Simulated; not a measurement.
Ni: single-point calculation

- system: Ni (Fm-3m, 1 atom in the cell)
- method: DFT, LDA, plane waves, PAW, spin-polarised

The structure derives from a Materials Project entry. Figures and captions count atoms from 1; the log counts them from 0 in places.

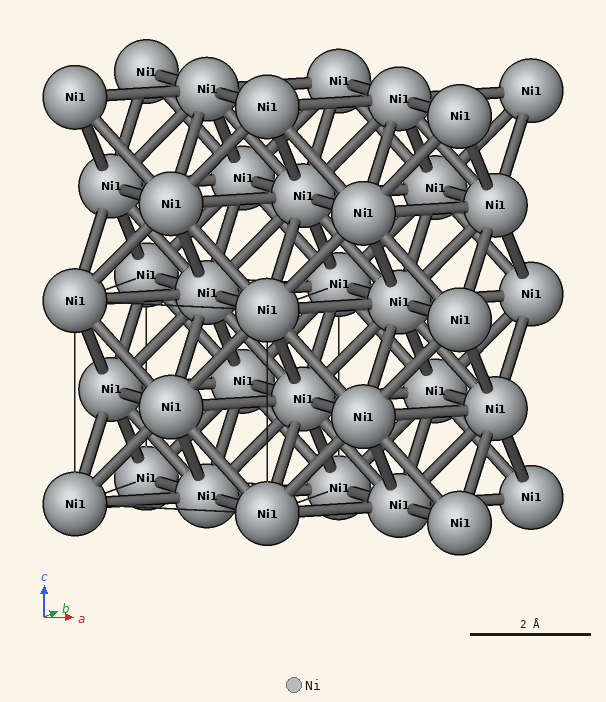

Fig. 1: The structure as given in the input (ball-and-stick view of the cell 4 times as large as that of the calculation, set on its symmetry axes, repeated 2 × 1 × 2, seen slightly off an axis; atoms are numbered from 1 in the order of the input).

**Input file**
```yaml
crystal:
  lattice:
    - [0.0, 1.7120337546, 1.7120337546]
    - [1.7120337546, 0.0, 1.7120337546]
    - [1.7120337546, 1.7120337546, 0.0]
  atoms:
    - { symbol: Ni, position: [0.0, 0.0, 0.0], spin: 0.78 }
basis:
  ecutwfc: "600 eV"
kpoints:
  mp_grid: { grid: [20, 20, 20] }
hamiltonian:
  xc: lda
scf:
  occupations: { method: gaussian, width: 0.1 }
output:
  forces: true
  eigenvalues: true
  stress: true
magnetization:
  spin_polarized: true
```

Run on 4 threads of Intel Xeon @ 2.70GHz, 189 GiB of memory available, shared host.

Run as:
```bash
dft run input.yaml --threads 4 --pin off --max-ram 8192MiB --backend cpu --events-out ev --progress --plain --runs-dir out
```

**Output**
```
Engine: dft, x86_64-unknown-linux-gnu
Pseudopotentials: kind: paw
Pseudopotential: Ni, paw, valence charge 18, recommended cutoff 420 eV (normal), Ni.paw
Functional definition: SPW92
  exchange = slater_x
  correlation = pw_c
Crystal: 1 atoms, lattice volume = 10.036 Å³
Basis set: ecut = 600 eV, 331 PW (Γ)
Bands: 14, of which v1, the nominal top of the filled ones, is band 9 counted from 1 (8 counted from 0)
Symmetry: 48 space group operations
Space group: Fm-3m (ITA 225), of the structure as read, at distance tolerance 2.2e-5 Å
Magnetic group: BNS 225.116 (UNI 1618), of the structure as read, at distance tolerance 2.2e-5 Å
k-points: 256 of 8000
Non-local potential: Ni, projectors of the file, l = 0: 3, l = 1: 2, l = 2: 3, l = 3: 1
PAW form: soft (Blöchl's): semilocal exchange-correlation on the pseudo side does not see the compensation charge
PAW frozen core: Ni, regenerated for the run's functional, and the local potential with it (the file was generated under x = pbe(κ = 0.804, μ = 0.2195149727645171), c = pbe(β = 0.06672455060314922))
PAW one-centre angular grid: Ni, 590 points (default); XC on 64 Gauss nodes
Initial density: superposition of atomic densities (chi_scale 0.1, normalization cell)
Starting moments: Σ|m| = 0.78 μB on 1 of 1 site
Initial wavefunctions: pseudopotential atomic-orbital guess
Functional: x = slater, c = lda
SCF iter   1: F=—  HF=-5772.696081 eV  |F-HF|=—  |Δ(HF+E_count)|=         —  Δρ=1.13e-1 (↑4.79e-2 ↓1.13e-1)  dr2=1.47e0  dr2_m=1.01e-1  M=0.832 μB ∫|m|=0.878 μB  β_m=0.30  ethr=3.10e-3  ⟨swp⟩=5.5  Hψ=39264  notcnv=0
Mixer restart at iter 1: flushing history
preconditioner: auto → none  [metal: Δε(μ)=0.002 eV  Ē_g=16.700 eV  σ=0.100 eV  W_gap=0.01  n_scr=0 (ndim 8)  ℏωp=37.1 eV  f_vac=0.000  D(μ)=1.41/eV (n_scr^D=14)]
SCF iter   2: F=—  HF=-5772.288045 eV  |F-HF|=—  |Δ(HF+E_count)|=   4.08e-1  Δρ=5.07e-2 (↑4.89e-2 ↓5.07e-2)  dr2=4.73e-1  dr2_m=4.46e-3  M=0.680 μB ∫|m|=0.726 μB  β_m=0.25  ethr=3.10e-3  ⟨swp⟩=3.6  Hψ=18560  notcnv=0  defer=269
SCF iter   3: F=—  HF=-5772.517291 eV  |F-HF|=—  |Δ(HF+E_count)|=   2.29e-1  Δρ=1.53e-2 (↑1.43e-2 ↓1.53e-2)  dr2=2.83e-2  dr2_m=3.11e-3  M=0.683 μB ∫|m|=0.732 μB  β_m=0.41  ethr=2.63e-3  ⟨swp⟩=2.8  Hψ=12545  notcnv=0  defer=270
SCF iter   4: F=—  HF=-5773.071526 eV  |F-HF|=—  |Δ(HF+E_count)|=   5.54e-1  Δρ=1.91e-2 (↑1.37e-2 ↓1.91e-2)  dr2=5.70e-2  dr2_m=1.78e-3  M=0.658 μB ∫|m|=0.710 μB  β_m=0.41  ethr=1.57e-4  ⟨swp⟩=2.6  Hψ=14589  notcnv=0  defer=282
SCF iter   5: F=—  HF=-5773.336706 eV  |F-HF|=—  |Δ(HF+E_count)|=   2.65e-1  Δρ=1.39e-2 (↑4.72e-3 ↓1.39e-2)  dr2=1.96e-2  dr2_m=2.60e-3  M=0.632 μB ∫|m|=0.689 μB  β_m=0.52  ethr=1.57e-4  ⟨swp⟩=2.4  Hψ=13786  notcnv=0  defer=282
SCF iter   6: F=—  HF=-5773.383811 eV  |F-HF|=—  |Δ(HF+E_count)|=   4.71e-2  Δρ=6.59e-3 (↑2.11e-3 ↓6.59e-3)  dr2=1.41e-3  dr2_m=1.66e-3  M=0.616 μB ∫|m|=0.676 μB  β_m=0.76  ethr=1.09e-4  ⟨swp⟩=2.2  Hψ=11940  notcnv=0  defer=286
SCF iter   7: F=—  HF=-5773.384450 eV  |F-HF|=—  |Δ(HF+E_count)|=   6.39e-4  Δρ=5.17e-3 (↑1.50e-3 ↓5.17e-3)  dr2=9.51e-4  dr2_m=9.65e-4  M=0.615 μB ∫|m|=0.674 μB  β_m=0.50  ethr=7.85e-6  ⟨swp⟩=1.0  Hψ=8432  notcnv=0  defer=286
SCF iter   8: F=—  HF=-5773.382989 eV  |F-HF|=—  |Δ(HF+E_count)|=   1.46e-3  Δρ=1.55e-3 (↑8.24e-4 ↓1.55e-3)  dr2=3.43e-4  dr2_m=1.61e-5  M=0.611 μB ∫|m|=0.670 μB  β_m=0.75  ethr=5.29e-6  ⟨swp⟩=2.3  Hψ=11858  notcnv=0  defer=293
SCF iter   9: F=—  HF=-5773.384334 eV  |F-HF|=—  |Δ(HF+E_count)|=   1.34e-3  Δρ=1.64e-3 (↑7.54e-4 ↓1.64e-3)  dr2=3.31e-4  dr2_m=2.07e-5  M=0.613 μB ∫|m|=0.672 μB  β_m=0.87  ethr=1.91e-6  ⟨swp⟩=1.9  Hψ=9538  notcnv=0  defer=286
SCF iter  10: F=—  HF=-5773.384534 eV  |F-HF|=—  |Δ(HF+E_count)|=   2.01e-4  Δρ=9.00e-5 (↑9.00e-5 ↓8.97e-5)  dr2=1.85e-6  dr2_m=2.08e-9  M=0.614 μB ∫|m|=0.673 μB  β_m=0.92  ethr=1.84e-6  ⟨swp⟩=2.3  Hψ=9169  notcnv=0  defer=287
SCF iter  11: F=—  HF=-5773.384536 eV  |F-HF|=—  |Δ(HF+E_count)|=   1.46e-6  Δρ=1.62e-5 (↑6.97e-6 ↓1.62e-5)  dr2=3.67e-8  dr2_m=2.11e-9  M=0.614 μB ∫|m|=0.673 μB  β_m=0.91  ethr=1.03e-8  ⟨swp⟩=2.1  Hψ=11871  notcnv=0  defer=287
SCF iter  12: F=-5773.384536 eV  HF=-5773.384536 eV  |F-HF|=2.77e-8  |Δ(HF+E_count)|=   3.69e-8  Δρ=1.58e-5 (↑8.90e-6 ↓1.58e-5)  dr2=3.45e-8  dr2_m=1.34e-9  M=0.614 μB ∫|m|=0.673 μB  ethr=2.04e-10  ⟨swp⟩=5.6  Hψ=31687  notcnv=0
SCF 1 converged in 12 iterations: F = -5773.384536 eV  dr2 = 3.45e-8
  greatest PAW one-centre occupation: 1.002 electrons in one spin orbital (limit 2), on the Ni atom at site 0 (counted from 0), in its partial waves of l = 1
```

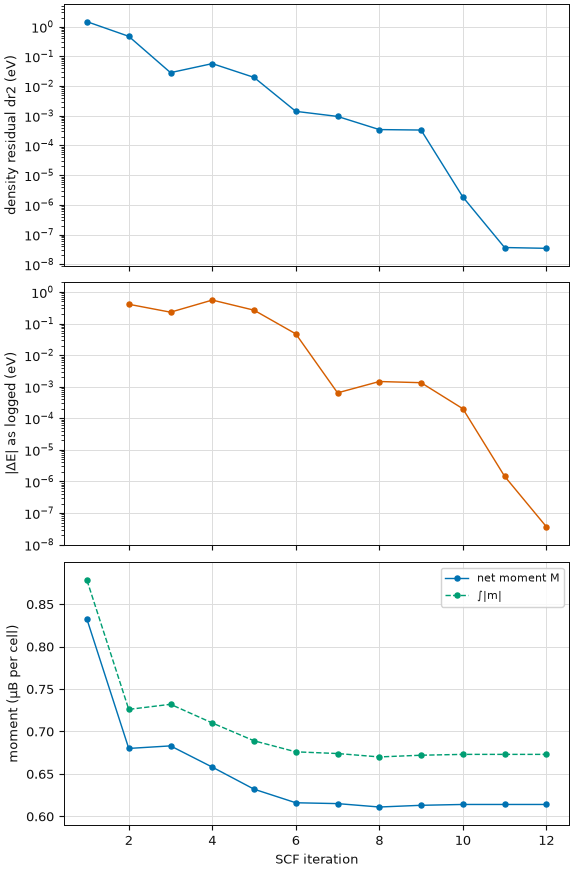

Fig. 2: Convergence of the self-consistent field: density residual dr2, size of the energy change and magnetic moment against the SCF iteration. The residual comes down, with one marked jump up, by a factor of about 2, at step 4. The net moment goes from 0.8 to 0.6 μB per cell.

```
SCF converged after 12 iterations
Magnetization: 0.6139 μB (9.3069 up, 8.6931 down)
Absolute magnetization: 0.6740 μB (∫|ρ↑−ρ↓|, with the PAW one-centre terms)
Spin contamination: 0.0038 ħ² per cell (⟨S²⟩ above its minimum at these occupations)
Per-site moments (μB) at R_I (Å): [(0.6403399022357542, 0.9987373089357886)]
Free energy (F): -5773.384536 eV
Harris-Foulkes:  -5773.384536 eV  (|F-HF|=2.77e-8)
Internal energy: -5773.376284 eV  (E = F + TS)
E sigma→0 (E₀):  -5773.380410 eV
Entropy (-TS):   -0.008252 eV (-8.252 meV/atom)
Fermi energy:    19.629184 eV
--- Per-component energies (eV) ---
  E_band       = -257.173111
  E_kinetic    = 284.698093
  E_local      = -3304.394395  (includes V_loc(G=0)·N_el)
  E_nonlocal   = 637.220128
  E_hartree    = 1379.519416
  E_xc         = -85.487574
  E_vxc        = -110.682676  (∫ρ·V_xc dr)
  E_paw        = -1561.799578  (= ΣΔE_a)
  E_vpaw       = -523.039250  (= ΣTr[D̂ρ^β])
  E_aug_tail   = 0.000111  (compensation charges beyond the density's cutoff)
  E_ewald      = -3123.566605
  E_core_change = 0.434120  (= ΣΔE_core)
  E_smearing   = -0.008252  (= −TS)
  E_closure    = -0.000000  (closes the sum)
  Σ components = -5773.384536   (vs F -5773.384536, Δ=0.00e0)
--- Forces (eV/Å), atoms counted from 1 ---
  atom   1  Ni    -0.00000000     0.00000000    -0.00000000
  max |Σ_I F_I| component: 7.81e-32 eV/Å
--- Stress (GPa, compression-positive) ---
       -0.019555       0.000000       0.000000
       -0.000000      -0.019555      -0.000000
        0.000000      -0.000000      -0.019555
  P = ⅓ Tr σ = -0.0196 GPa (-0.196 kbar)
--- Band table (eV; the first three rows and the last of 512) ---
  k-point 0 ↑: bands = ["-83.3154", "-43.9509", "-43.9509", "-43.9509", "9.9365", "17.0022", "17.0022", "17.0022", "18.3092", "18.3092", "43.8442", "48.2920", "48.2920", "48.2920"]
  k-point 1 ↑: bands = ["-83.3141", "-43.9584", "-43.9520", "-43.9520", "10.0408", "16.9724", "17.0276", "17.0276", "18.2980", "18.2980", "43.5909", "46.8621", "48.0394", "48.0394"]
  k-point 2 ↑: bands = ["-83.3106", "-43.9800", "-43.9550", "-43.9550", "10.3495", "16.8900", "17.0960", "17.0960", "18.2720", "18.2720", "42.3177", "45.4257", "47.5228", "47.5228"]
  k-point 255 ↓: bands = ["-82.4687", "-43.3990", "-43.3990", "-43.3122", "15.8274", "16.7942", "16.7942", "18.8065", "20.0297", "28.0134", "28.0134", "30.4068", "31.6330", "51.1354"]
```

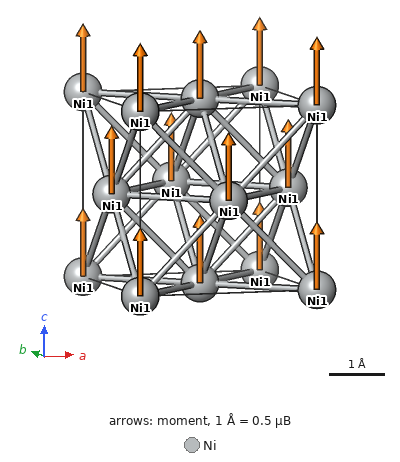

Fig. 3: Magnetic moments of the sites as orange arrows (ball-and-stick view of the cell 4 times as large as that of the calculation, set on its symmetry axes, seen slightly off an axis; atoms are numbered from 1 in the order of the input); small moments hardly show. The run is collinear, so the axis drawn is arbitrary. Site moments: Ni1 (0.64 μB). They are counted near the atoms and needn't add up to the moment of the cell.

**Summary**

| quantity | value |
| --- | --- |
| outcome | converged |
| space group (tolerance 0.01 Å) | Fm-3m (225) |
| electrons treated | 18 |
| free energy | −5773.3845 eV |
| Fermi energy | 19.629 eV |
| gap on the k-point mesh | none (metallic) |
| net moment of the cell | 0.61 μB |
| integrated absolute moment | 0.67 μB |
| pressure | −0.02 GPa |
| largest force (length of the vector) | under 0.001 eV/Å |
| wall time | 7.5 s (CPU time 15 s) |
| peak memory | 0.41 GiB |

**Remarks**

Settings chosen away from the usual ones: basis.ecutwfc set to 600 eV (from 420).
